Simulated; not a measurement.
# Ti interstitial in K₂TiF₆: how the atoms around it move

A Ti interstitial in K₂TiF₆, a crystal with space group P3̄m1: charge state +2, in a supercell of 55 atoms. The atoms were relaxed with r²SCAN.

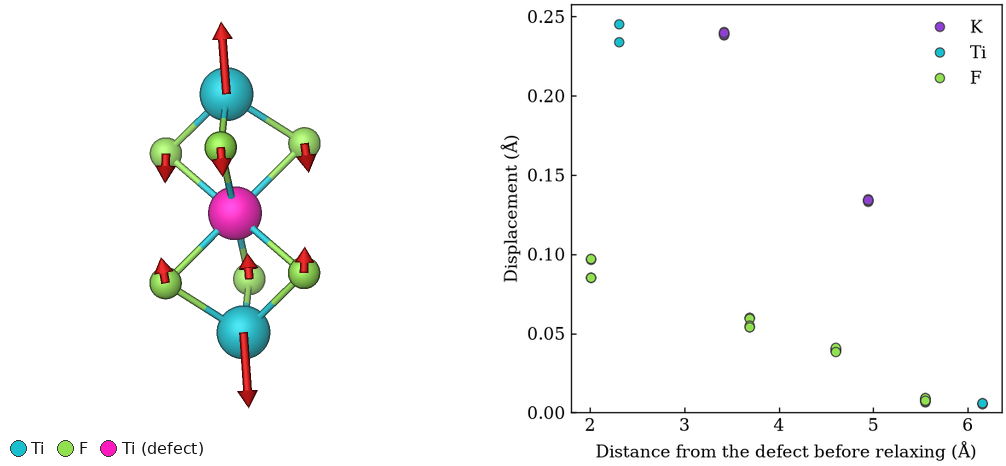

Left: the surroundings of the defect before relaxing, with arrows 6 times as long as the displacements. Right: how far each other atom moves.

The nearest neighbours of the Ti atom are six F. Their distance from it shrinks from 2.00 to 1.95 Å on average. Most of their motion is sideways. The largest displacement of another atom is 0.25 Å; beyond 4.6 Å, half the shortest distance between a defect and its periodic image, no atom moves by more than 0.14 Å.

The run (relaxation of atoms, r2SCAN, K12Ti7F36, 55 atoms, charge +2, k-mesh 1×1×1, cutoff 500 eV) took 2.8 min on 4 threads of Arm Neoverse N1, shared host.
